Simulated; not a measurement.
# V3MoSe8: a trial structure relaxed, part 3 of 4

The task: take a trial cell of V3MoSe8 to zero force and stress, then test the end with a random kick.

DFT PBE, scalar-relativistic, plane waves, PAW. Earlier steps stand in the parts before.

## Step 4: Relaxation on the finer mesh

The end of the coarse run is made exact in the group found at a tolerance of 0.06 Å and reduced to its primitive cell.

The input, input.yaml:

```yaml
crystal:
  lattice:
    - [3.3274421305, 0.0, 0.0]
    - [-1.6637210652, 2.8816494146, 0.0]
    - [0.0, 0.0, 27.8605267909]
  atoms:
    - { symbol: V, position: [0.0, 0.0, 0.7482536833], spin: 0.67 }
    - { symbol: V, position: [0.0, 0.0, 0.2517463167], spin: 0.67 }
    - { symbol: V, position: [0.0, 0.0, 0.5], spin: 0.67 }
    - { symbol: Mo, position: [0.0, 0.0, 0.0] }
    - { symbol: Se, position: [0.6666666667, 0.3333333333, 0.9389965843] }
    - { symbol: Se, position: [0.6666666667, 0.3333333333, 0.1949616058] }
    - { symbol: Se, position: [0.6666666667, 0.3333333333, 0.4431871416] }
    - { symbol: Se, position: [0.6666666667, 0.3333333333, 0.6914303384] }
    - { symbol: Se, position: [0.3333333333, 0.6666666667, 0.8050383942] }
    - { symbol: Se, position: [0.3333333333, 0.6666666667, 0.0610034157] }
    - { symbol: Se, position: [0.3333333333, 0.6666666667, 0.3085696616] }
    - { symbol: Se, position: [0.3333333333, 0.6666666667, 0.5568128584] }
basis:
  ecutwfc: 420
kpoints:
  mp_grid: { grid: [12, 12, 2] }
hamiltonian:
  xc: pbe
scf:
  occupations: { method: gaussian, width: 0.1 }
output:
  forces: true
  stress: true
  eigenvalues: true
  populations: true
magnetization:
  spin_polarized: true
relax:
  adjacent_minimum: "off"
  f_tol: 0.01
  max_steps: 80
  cell: { stress_tol: 0.05 }
```

Started as:

```
$ dft run input.yaml --threads 4 --pin off --max-ram 8192MiB --backend cpu --events-out ev --progress --plain --runs-dir out
```

What it wrote:

```text
Warning: RAYON_NUM_THREADS=4 ignored (pool sized by the plan → 4); use --threads N
Engine: dft, x86_64-unknown-linux-gnu
Pseudopotentials: kind: paw
Pseudopotential: V, paw, valence charge 13, recommended cutoff 420 eV (normal), V.paw
Pseudopotential: Mo, paw, valence charge 14, recommended cutoff 420 eV (normal), Mo.paw
Pseudopotential: Se, paw, valence charge 16, recommended cutoff 420 eV (normal), Se.paw
Functional definition: PBE
  parameter kappa = 0.804
  parameter beta = 0.06672455060314922
  exchange = pbe_x(kappa = kappa, mu = beta*pi^2/3)
  correlation = pbe_c(beta = beta)
Crystal: 12 atoms, lattice volume = 267.141 Å³
Basis set: ecut = 420 eV, 5277 PW (Γ), exchange–correlation on 48×48×384 points (8 copies of the dense FFT grid, shifted against one another)
Bands: 110, of which v1, the nominal top of the filled ones, is band 91 counted from 1 (90 counted from 0)
Symmetry: 12 space group operations
Space group: P-3m1 (ITA 164), of the structure as read, at distance tolerance 6.4e-5 Å
Magnetic group: BNS 164.85 (UNI 1315), of the structure as read, at distance tolerance 6.4e-5 Å
k-points: 38 of 288
Non-local potential: V, projectors of the file, l = 0: 3, l = 1: 2, l = 2: 3, l = 3: 1
Non-local potential: Mo, projectors of the file, l = 0: 3, l = 1: 2, l = 2: 2, l = 3: 1
Non-local potential: Se, projectors of the file, l = 0: 2, l = 1: 2, l = 2: 3, l = 3: 1
PAW form: soft (Blöchl's): semilocal exchange-correlation on the pseudo side does not see the compensation charge
PAW one-centre angular grid: V, 590 points (default); XC on 64 Gauss nodes
PAW one-centre angular grid: Mo, 590 points (default); XC on 64 Gauss nodes
PAW one-centre angular grid: Se, 590 points (default); XC on 64 Gauss nodes
Starting moments: Σ|m| = 2.01 μB on 3 of 12 sites
Initial wavefunctions: pseudopotential atomic-orbital guess
Functional: x = pbe(κ = 0.804, μ = 0.2195149727645171), c = pbe(β = 0.06672455060314922)
SCF iter   1: F=—  HF=-57456.939634 eV  |F-HF|=—  |Δ(HF+E_count)|=         —  Δρ=4.07e-2 (↑3.79e-2 ↓4.07e-2)  dr2=1.62e2  dr2_m=3.44e-2  M=1.252 μB ∫|m|=1.975 μB  β_m=0.30  ethr=3.10e-3  ⟨swp⟩=6.1  Hψ=29438  notcnv=0  defer=18
Mixer restart at iter 1: flushing history
preconditioner: auto → Kerker (q_TF=auto, 2.557 Å⁻¹)  [metal: Δε(μ)=0.016 eV  Ē_g=7.872 eV  σ=0.100 eV  W_gap=0.09  n_scr=88 (ndim 8)  ℏωp=18.9 eV  f_vac=0.130  D(μ)=9.26/eV (n_scr^D=88)]
spin=Collinear: Kerker preconditioning applied to the charge; magnetization (m = ρ↑ − ρ↓) channel mixes plain (no charge-response kernel on spin).
SCF iter   2: F=—  HF=-57456.353209 eV  |F-HF|=—  |Δ(HF+E_count)|=   5.86e-1  Δρ=2.34e-2 (↑2.10e-2 ↓2.34e-2)  dr2=6.39e1  dr2_m=2.27e-2  M=1.308 μB ∫|m|=1.940 μB  β_m=0.47  ethr=3.10e-3  ⟨swp⟩=2.4  Hψ=13348  notcnv=0  defer=703
SCF iter   3: F=—  HF=-57454.935856 eV  |F-HF|=—  |Δ(HF+E_count)|=    1.42e0  Δρ=1.03e-2 (↑1.00e-2 ↓1.03e-2)  dr2=9.98e0  dr2_m=3.71e-3  M=1.382 μB ∫|m|=1.936 μB  β_m=0.67  ethr=3.10e-3  ⟨swp⟩=2.6  Hψ=11774  notcnv=0  defer=750
SCF iter   4: F=—  HF=-57453.344736 eV  |F-HF|=—  |Δ(HF+E_count)|=    1.59e0  Δρ=8.47e-3 (↑8.47e-3 ↓8.22e-3)  dr2=3.29e0  dr2_m=3.07e-4  M=1.409 μB ∫|m|=1.950 μB  β_m=0.70  ethr=3.10e-3  ⟨swp⟩=2.1  Hψ=11429  notcnv=0  defer=808
SCF iter   5: F=—  HF=-57453.491469 eV  |F-HF|=—  |Δ(HF+E_count)|=   1.47e-1  Δρ=3.68e-3 (↑3.35e-3 ↓3.68e-3)  dr2=4.93e-1  dr2_m=5.63e-4  M=1.453 μB ∫|m|=1.979 μB  β_m=0.85  ethr=1.82e-3  ⟨swp⟩=2.0  Hψ=9446  notcnv=0  defer=808
SCF iter   6: F=—  HF=-57453.522517 eV  |F-HF|=—  |Δ(HF+E_count)|=   3.10e-2  Δρ=1.92e-3 (↑1.61e-3 ↓1.92e-3)  dr2=1.03e-1  dr2_m=2.68e-4  M=1.496 μB ∫|m|=2.019 μB  β_m=0.92  ethr=2.72e-4  ⟨swp⟩=2.0  Hψ=10447  notcnv=0  defer=784
SCF iter   7: F=—  HF=-57453.519809 eV  |F-HF|=—  |Δ(HF+E_count)|=         —  Δρ=5.26e-3 (↑5.26e-3 ↓1.26e-3)  dr2=1.89e-1  dr2_m=1.49e-2  M=1.721 μB ∫|m|=2.298 μB  β_m=0.92  ethr=5.68e-5  ⟨swp⟩=2.0  Hψ=16121  notcnv=0  defer=784
SCF iter   8: F=—  HF=-57453.528755 eV  |F-HF|=—  |Δ(HF+E_count)|=   8.95e-3  Δρ=1.17e-3 (↑9.88e-4 ↓1.17e-3)  dr2=4.53e-2  dr2_m=1.74e-3  M=1.776 μB ∫|m|=2.383 μB  β_m=0.96  ethr=5.68e-5  ⟨swp⟩=2.0  Hψ=12874  notcnv=0  defer=784
SCF iter   9: F=—  HF=-57453.530751 eV  |F-HF|=—  |Δ(HF+E_count)|=   2.00e-3  Δρ=1.77e-3 (↑1.77e-3 ↓7.17e-4)  dr2=4.83e-2  dr2_m=1.46e-3  M=1.849 μB ∫|m|=2.487 μB  β_m=0.84  ethr=2.50e-5  ⟨swp⟩=2.0  Hψ=16057  notcnv=0  defer=784
SCF iter  10: F=—  HF=-57453.530373 eV  |F-HF|=—  |Δ(HF+E_count)|=   3.78e-4  Δρ=1.73e-4 (↑1.50e-4 ↓1.73e-4)  dr2=1.83e-3  dr2_m=1.87e-5  M=1.872 μB ∫|m|=2.531 μB  β_m=0.92  ethr=2.50e-5  ⟨swp⟩=2.0  Hψ=9461  notcnv=0  defer=784
SCF iter  11: F=—  HF=-57453.530603 eV  |F-HF|=—  |Δ(HF+E_count)|=   2.30e-4  Δρ=1.62e-4 (↑1.62e-4 ↓1.44e-4)  dr2=2.09e-3  dr2_m=1.05e-5  M=1.878 μB ∫|m|=2.542 μB  β_m=0.92  ethr=1.01e-6  ⟨swp⟩=2.1  Hψ=11484  notcnv=0  defer=784
SCF iter  12: F=—  HF=-57453.530582 eV  |F-HF|=—  |Δ(HF+E_count)|=   2.07e-5  Δρ=6.54e-5 (↑6.54e-5 ↓6.52e-5)  dr2=1.50e-4  dr2_m=7.12e-7  M=1.879 μB ∫|m|=2.545 μB  β_m=0.96  ethr=1.01e-6  ⟨swp⟩=1.6  Hψ=8490  notcnv=0  defer=784
SCF iter  13: F=—  HF=-57453.530580 eV  |F-HF|=—  |Δ(HF+E_count)|=   2.70e-6  Δρ=5.32e-5 (↑5.32e-5 ↓2.97e-5)  dr2=1.91e-5  dr2_m=2.46e-6  M=1.878 μB ∫|m|=2.544 μB  β_m=0.93  ethr=8.31e-8  ⟨swp⟩=2.0  Hψ=13859  notcnv=0  defer=784
SCF iter  14: F=—  HF=-57453.530581 eV  |F-HF|=—  |Δ(HF+E_count)|=   1.06e-6  Δρ=3.93e-5 (↑3.93e-5 ↓1.46e-5)  dr2=2.74e-5  dr2_m=6.83e-7  M=1.877 μB ∫|m|=2.541 μB  β_m=0.93  ethr=1.05e-8  ⟨swp⟩=2.0  Hψ=15191  notcnv=0  defer=784
SCF iter  15: F=—  HF=-57453.530582 eV  |F-HF|=—  |Δ(HF+E_count)|=   1.08e-6  Δρ=7.59e-6 (↑6.24e-6 ↓7.59e-6)  dr2=5.15e-6  dr2_m=6.74e-9  M=1.876 μB ∫|m|=2.540 μB  β_m=0.91  ethr=1.05e-8  ⟨swp⟩=2.0  Hψ=11846  notcnv=0  defer=784
SCF iter  16: F=—  HF=-57453.530582 eV  |F-HF|=—  |Δ(HF+E_count)|=   1.64e-7  Δρ=7.91e-6 (↑7.91e-6 ↓2.79e-6)  dr2=8.72e-7  dr2_m=2.37e-8  M=1.876 μB ∫|m|=2.539 μB  β_m=0.96  ethr=2.85e-9  ⟨swp⟩=2.0  Hψ=12404  notcnv=0  defer=784
SCF iter  17: F=—  HF=-57453.530582 eV  |F-HF|=—  |Δ(HF+E_count)|=   2.98e-8  Δρ=4.25e-6 (↑4.17e-6 ↓4.25e-6)  dr2=7.78e-7  dr2_m=2.67e-9  M=1.876 μB ∫|m|=2.539 μB  β_m=0.81  ethr=4.82e-10  ⟨swp⟩=2.0  Hψ=15146  notcnv=0  defer=784
SCF iter  18: F=—  HF=-57453.530582 eV  |F-HF|=—  |Δ(HF+E_count)|=   1.66e-8  Δρ=2.77e-6 (↑1.61e-6 ↓2.77e-6)  dr2=4.86e-7  dr2_m=5.32e-9  M=1.876 μB ∫|m|=2.539 μB  β_m=0.91  ethr=4.30e-10  ⟨swp⟩=2.0  Hψ=10215  notcnv=0  defer=784
SCF iter  19: F=—  HF=-57453.530582 eV  |F-HF|=—  |Δ(HF+E_count)|=   9.42e-9  Δρ=1.96e-6 (↑9.12e-7 ↓1.96e-6)  dr2=4.21e-7  dr2_m=1.41e-9  M=1.876 μB ∫|m|=2.539 μB  β_m=0.95  ethr=2.69e-10  ⟨swp⟩=1.0  Hψ=8360  notcnv=0  defer=784
SCF iter  20: F=—  HF=-57453.530582 eV  |F-HF|=—  |Δ(HF+E_count)|=   1.12e-8  Δρ=1.27e-6 (↑1.09e-6 ↓1.27e-6)  dr2=3.75e-8  dr2_m=1.03e-10  M=1.876 μB ∫|m|=2.539 μB  β_m=0.98  ethr=2.32e-10  ⟨swp⟩=1.6  Hψ=8517  notcnv=0  defer=784
SCF iter  21: F=-57453.530581 eV  HF=-57453.530582 eV  |F-HF|=8.01e-8  |Δ(HF+E_count)|=   5.51e-9  Δρ=1.37e-6 (↑1.37e-6 ↓1.12e-6)  dr2=8.70e-8  dr2_m=5.60e-11  M=1.876 μB ∫|m|=2.539 μB  ethr=2.07e-11  ⟨swp⟩=10.4  Hψ=33996  notcnv=0
SCF 1 converged in 21 iterations: F = -57453.530581 eV  dr2 = 8.70e-8
relax step   1: F+E_penalty+E_count = -57453.53058145 eV  Δ(F+E_penalty+E_count) = +0.000e0 eV  max|allowed force component| = 2.087e-2 eV/Å  Δτ_max = 0.0000 Å  P = +0.141 GPa  Ω = 267.141 Å³  (21 SCF iters, dr2 threshold 1.00e-7 eV, accepted)
[... from here on, the SCF cycles and remarks between the steps are left out ...]
relax step   2: F+E_penalty+E_count = -57453.52977353 eV  Δ(F+E_penalty+E_count) = +8.079e-4 eV  max|allowed force component| = 4.461e-2 eV/Å  Δτ_max = 0.0164 Å  P = -0.008 GPa  Ω = 270.538 Å³  energy of the carried Pulay correction = -4.826e-4 eV  (21 SCF iters, dr2 threshold 1.32e-7 eV, rejected (line search))
relax step   3: F+E_penalty+E_count = -57453.53175606 eV  Δ(F+E_penalty+E_count) = -1.175e-3 eV  max|allowed force component| = 3.198e-3 eV/Å  Δτ_max = 0.0089 Å  P = +0.017 GPa  Ω = 268.983 Å³  energy of the carried Pulay correction = -2.624e-4 eV  (25 SCF iters, accepted)
relax step   4: F+E_penalty+E_count = -57453.53183918 eV  Δ(F+E_penalty+E_count) = -8.312e-5 eV  max|allowed force component| = 2.991e-3 eV/Å  Δτ_max = 0.0055 Å  P = +0.011 GPa  Ω = 269.694 Å³  energy of the carried Pulay correction = -3.632e-4 eV  (24 SCF iters, accepted)
relax step   5: F+E_penalty+E_count = -57453.53195334 eV  Δ(F+E_penalty+E_count) = -1.142e-4 eV  max|allowed force component| = 2.324e-3 eV/Å  Δτ_max = 0.0068 Å  P = +0.003 GPa  Ω = 270.692 Å³  energy of the carried Pulay correction = -5.045e-4 eV  (19 SCF iters, dr2 threshold 8.51e-9 eV, accepted)
relax step   6: F+E_penalty+E_count = -57453.53188109 eV  Δ(F+E_penalty+E_count) = +7.225e-5 eV  max|allowed force component| = 1.400e-3 eV/Å  Δτ_max = 0.0123 Å  P = +0.008 GPa  Ω = 272.129 Å³  energy of the carried Pulay correction = -7.066e-4 eV  (29 SCF iters, accepted)
relax step   7: F+E_penalty+E_count = -57453.53261576 eV  Δ(F+E_penalty+E_count) = -7.347e-4 eV  max|allowed force component| = 1.359e-3 eV/Å  Δτ_max = 0.0000 Å  P = +0.009 GPa  Ω = 272.129 Å³  stress off target by 1.22e-2 GPa  SCF on the basis re-selected at this cell (its energy is not comparable with the rows above)  (20 SCF iters)
basis re-selected at this cell: Δ(F+E_penalty+E_count) = -7.347e-4 eV, ΔP = +0.001 GPa vs the last step (what re-selecting the basis moved, of the pressure what is left beyond the Pulay correction that the steps carried, after the strain that the cell walked since its last selection, with what the two solves' SCF thresholds leave and, on support functions, any second-order correction that the steps lacked; it is no measure of the basis error at this ecutwfc). This SCF's stress stands 1.22e-2 GPa from its target on what of the cell is left free (relax.cell.stress_tol is 5.00e-2 GPa) and its largest allowed force component is 1.36e-3 eV/Å (relax.f_tol is 1.00e-2 eV/Å): within both
an SCF from ferrimagnetic starting moments (0.68, 0.68, -0.69, 0.00, 0.00, 0.00, 0.00, 0.00, 0.00, 0.00, 0.00, 0.00 Bohr magnetons, atom by atom) was not made, so that it is not known whether that order lies lower: the deck asks for what bars it, or types moments that do (magnetization.spin_polarized, in the input reference, names some of the keys), or the run goes by scf.lower_state_search: light, the default, which as a rule tries one only behind a close that has lost an order of both signs, or on which an open d or half-filled 4f shell of a PAW file has lost a moment that was set nearer to Hund's than to what is left; or, under a Hubbard U, one that names an f shell that the input leaves bare beside given moments, or a larger moment for a shell of low spin that is given one. standard, with a start from the atoms, tries one behind each close (in a relaxation, ahead of its steps or at their end). To set out from that order, type those moments (crystal.atoms[].spin; where shells were raised to Hund's moment, beside crystal.symmetry.detect: false) under scf.lower_state_search: light. The bands of the close that named these starting moments, or of the one ahead of a search that led to it (under cold or Methfessel-Paxton smearing those of the Gaussian ahead of it) read a cost of -0.71 meV for the turn to them, carried on from a small turn (-0.71 by the pairs of d shells alone)
SCF converged after 20 iterations
Magnetization: 1.9388 μB (91.4694 up, 89.5306 down)
Absolute magnetization: 2.6186 μB (∫|ρ↑−ρ↓|, with the PAW one-centre terms)
Spin contamination: 0.0991 ħ² per cell (⟨S²⟩ above its minimum at these occupations)
Per-site moments (μB) at R_I (Å): [(0.6214815047341742, 1.02703419682113), (0.6214815047341737, 1.0270341968211274), (0.6315298884930597, 1.0271756834254748), (0.009465880009344257, 1.0580363044923833), (0.001323427787862189, 1.0580363044923844), (-0.03825400549235646, 1.0272111968228446), (-0.03781933490870171, 1.0271756834254748), (-0.036867877040227245, 1.02703419682113), (-0.038254005492356594, 1.0272111968228435), (0.0013234277878621996, 1.0580363044923833), (-0.03686787704022726, 1.0270341968211274), (-0.03781933490870196, 1.027175683425475)]
Free energy (F): -57453.532616 eV
Harris-Foulkes:  -57453.532616 eV  (|F-HF|=6.55e-11)
Internal energy: -57453.498451 eV  (E = F + TS)
E sigma→0 (E₀):  -57453.515534 eV
Entropy (-TS):   -0.034164 eV (-2.847 meV/atom)
Fermi energy:    9.431320 eV
--- Per-component energies (eV) ---
  E_band       = -3904.044905
  E_kinetic    = 2394.262124
  E_local      = -28668.126203  (includes V_loc(G=0)·N_el)
  E_nonlocal   = -4757.909499
  E_hartree    = 13812.077633
  E_xc         = -1408.258778
  E_vxc        = -1510.156287  (∫ρ·V_xc dr)
  E_paw        = -21830.232913  (= ΣΔE_a)
  E_vpaw       = 1013.733001  (= ΣTr[D̂ρ^β])
  E_aug_tail   = -0.003801  (compensation charges beyond the density's cutoff)
  E_ewald      = -16995.307015
  E_smearing   = -0.034164  (= −TS)
  E_closure    = 0.000000  (closes the sum)
  Σ components = -57453.532616   (vs F -57453.532616, Δ=0.00e0)
--- Forces (eV/Å), atoms counted from 1 ---
  atom   1  V      0.00000000     0.00000000     0.00079316
  atom   2  V     -0.00000000     0.00000000    -0.00079316
  atom   3  V      0.00000000    -0.00000000     0.00000000
  atom   4  Mo    -0.00000000    -0.00000000     0.00000000
  atom   5  Se    -0.00000000     0.00000000    -0.00135888
  atom   6  Se    -0.00000000     0.00000000    -0.00042939
  atom   7  Se     0.00000000     0.00000000    -0.00064076
  atom   8  Se     0.00000000     0.00000000    -0.00073177
  atom   9  Se     0.00000000    -0.00000000     0.00042939
  atom  10  Se     0.00000000    -0.00000000     0.00135888
  atom  11  Se     0.00000000    -0.00000000     0.00073177
  atom  12  Se     0.00000000    -0.00000000     0.00064076
  max |Σ_I F_I| component: 6.51e-19 eV/Å
--- Stress (GPa, compression-positive) ---
        0.007420      -0.000000      -0.000000
        0.000000       0.007420       0.000000
       -0.000000       0.000000       0.012235
  P = ⅓ Tr σ = 0.0090 GPa (0.090 kbar)
--- Band table (eV; the first three rows and the last of 76) ---
  k-point 0 ↑: bands = ["-55.6000", "-55.5948", "-55.5948", "-52.2359", "-38.7561", "-38.7561", "-38.7559", "-38.7559", "-38.7095", "-38.7095", "-38.7095", "-38.7095", "-38.6902", "-38.6900", "-38.2502", "-38.2502", "-38.2502", "-38.2502", "-38.2385", "-38.2385", "-38.2381", "-38.2381", "-38.2377", "-38.2377", "-38.2377", "-38.2377", "-38.2109", "-38.2109", "-38.2109", "-38.2109", "-38.1985", "-38.1985", "-38.1984", "-38.1984", "-38.1981", "-38.1981", "-38.1981", "-38.1981", "-38.1940", "-38.1940", "-38.1816", "-38.1813", "-38.1812", "-38.1812", "-29.4347", "-29.4347", "-29.4304", "-29.4304", "-29.4304", "-29.4304", "-29.3841", "-29.3780", "-29.3780", "-26.2838", "-26.2523", "-26.2523", "-5.3699", "-5.0112", "-4.9950", "-4.9634", "-4.5234", "-4.0951", "-4.0635", "-4.0209", "3.3812", "3.9373", "4.0606", "4.3002", "6.2189", "6.2189", "6.4152", "7.0788", "7.0788", "7.0794", "7.0794", "7.0829", "7.0829", "7.0833", "7.2638", "7.8917", "8.4561", "8.6022", "8.6022", "9.0082", "9.0082", "9.0133", "9.0133", "9.0133", "9.0133", "9.0651", "9.2100", "9.3253", "9.7357", "9.7357", "10.3080", "10.3080", "10.3144", "10.3144", "10.3303", "10.3303", "12.5954", "12.5954", "12.6550", "12.6550", "12.6651", "12.6651", "12.6864", "12.6864", "14.3780", "15.0814"]
[... 3 lines left out ...]
--- Relaxed structure (6 steps of the walk, 5 accepted, 1 SCFs on fresh bases) ---
  F+E_penalty+E_count = -57453.53261576 eV   max|allowed force component| = 1.359e-3 eV/Å   (the final SCF, on the basis selected at the relaxed cell)
  cell:  # Å, volume = 272.1287 Å³
    - [3.33416941844881, -2.8925978241826884e-11, -1.8573943057020163e-33]
    - [-1.6670847091993546, 2.8874754169123205, 4.691112518123407e-34]
    - [-1.5551880930217184e-32, -4.443394551490627e-33, 28.26626450142557]
  atoms:
    - { symbol: V, position: [-1.1808945114219284e-33, -7.234579896082938e-34, 0.748469868320169] }
    - { symbol: V, position: [1.208787929921184e-33, 6.313287764987752e-34, 0.25153013167983107] }
    - { symbol: V, position: [7.001324445790403e-35, 3.364920882545281e-36, 0.49999999999999994] }
    - { symbol: Mo, position: [-2.4032701189747917e-34, -1.8321414043108706e-34, 1.556614030485072e-20] }
    - { symbol: Se, position: [0.6666666666666665, 0.3333333333333333, 0.9400312648936341] }
    - { symbol: Se, position: [0.6666666666666665, 0.3333333333333333, 0.1956423048368956] }
    - { symbol: Se, position: [0.6666666666666665, 0.3333333333333333, 0.4441169744825487] }
    - { symbol: Se, position: [0.6666666666666665, 0.3333333333333333, 0.6926059738979246] }
    - { symbol: Se, position: [0.3333333333333333, 0.6666666666666666, 0.8043576951631044] }
    - { symbol: Se, position: [0.3333333333333333, 0.6666666666666666, 0.05996873510636579] }
    - { symbol: Se, position: [0.3333333333333333, 0.6666666666666666, 0.3073940261020753] }
    - { symbol: Se, position: [0.3333333333333333, 0.6666666666666666, 0.5558830255174512] }
--- Löwdin populations: 12 sites ---
  site symbol       q [e]    m [muB]
     0      V     12.3752     0.7567
     1      V     12.3752     0.7567
     2      V     12.3741     0.7690
     3     Mo     13.7137     0.0126
     4     Se     16.0504     0.0021
     5     Se     16.2309    -0.0644
     6     Se     16.2188    -0.0645
     7     Se     16.2186    -0.0628
     8     Se     16.2309    -0.0644
     9     Se     16.0504     0.0021
    10     Se     16.2186    -0.0628
    11     Se     16.2188    -0.0645
  spilling = 0.004001 (of n_electrons = 181.000000)
```

It took 5.1 min on 4 threads of Intel Xeon 6975P-C (Granite Rapids), shared host; peak memory 2.1 GiB.

Step by step:

```csv
step,E - E(step 1) (eV/cell),largest force component (eV/Å),pressure (GPa),volume (Å³)
1,0.0000,0.0209,0.14,267.14
2,0.0008,0.0446,-0.01,270.54
3,-0.0012,0.0032,0.02,268.98
4,-0.0013,0.0030,0.01,269.69
5,-0.0014,0.0023,0.00,270.69
6,-0.0013,0.0014,0.01,272.13
7,-0.0020,0.0014,0.01,272.13
```

Step 1 is the start. Step 7 repeats the geometry before it on a plane-wave basis chosen anew for that cell, so its energy need not be comparable with the rows above. Step 2 was tried and not accepted.

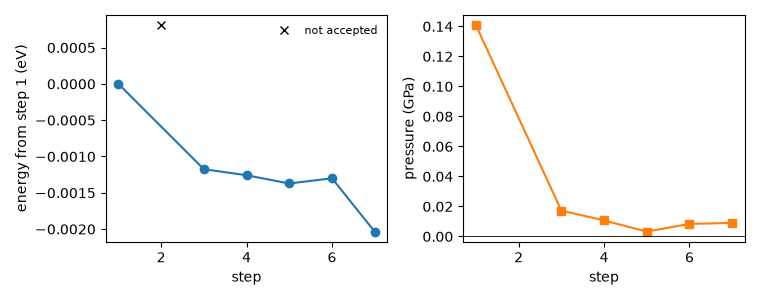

Energy and pressure along the relaxation.

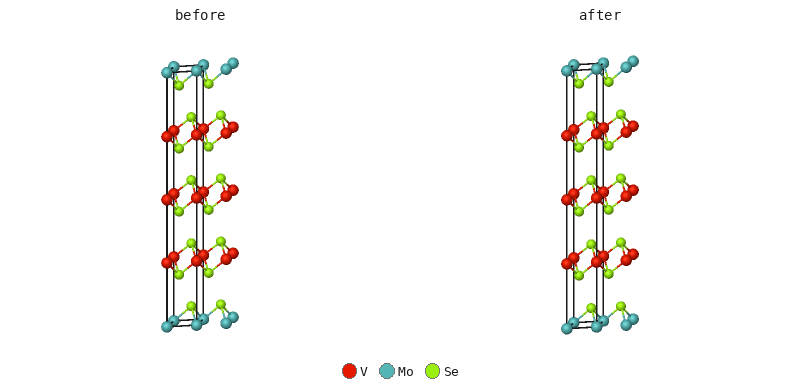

The structure before (left) and after (right) the relaxation, drawn at the same scale.

|  | before | after | change |
| --- | --- | --- | --- |
| a (Å) | 3.327 | 3.334 | +0.2 % |
| b (Å) | 3.327 | 3.334 | +0.2 % |
| c (Å) | 27.861 | 28.266 | +1.5 % |
| volume (Å³/atom) | 22.26 | 22.68 | +1.9 % |
| shortest distance (Å) | 2.489 | 2.490 | 0.0 % |
| space group (0.01 Å) | P-3m1 | P-3m1 | same |

The run keeps the 12 symmetry operations of the start, so it could not have lowered the symmetry.

Site by site:

```
atom  moment in the atom's sphere (μB)  Löwdin electrons
  V1                              0.62             12.38
  V2                              0.62             12.38
  V3                              0.63             12.37
 Mo4                              0.01             13.71
 Se5                              0.00             16.05
 Se6                             -0.04             16.23
 Se7                             -0.04             16.22
 Se8                             -0.04             16.22
 Se9                             -0.04             16.23
Se10                              0.00             16.05
Se11                             -0.04             16.22
Se12                             -0.04             16.22
```

The Löwdin counts miss 0.72 of the 181 electrons, which the atomic orbitals do not span, so they are no charges.

[end of part 3 of 4]
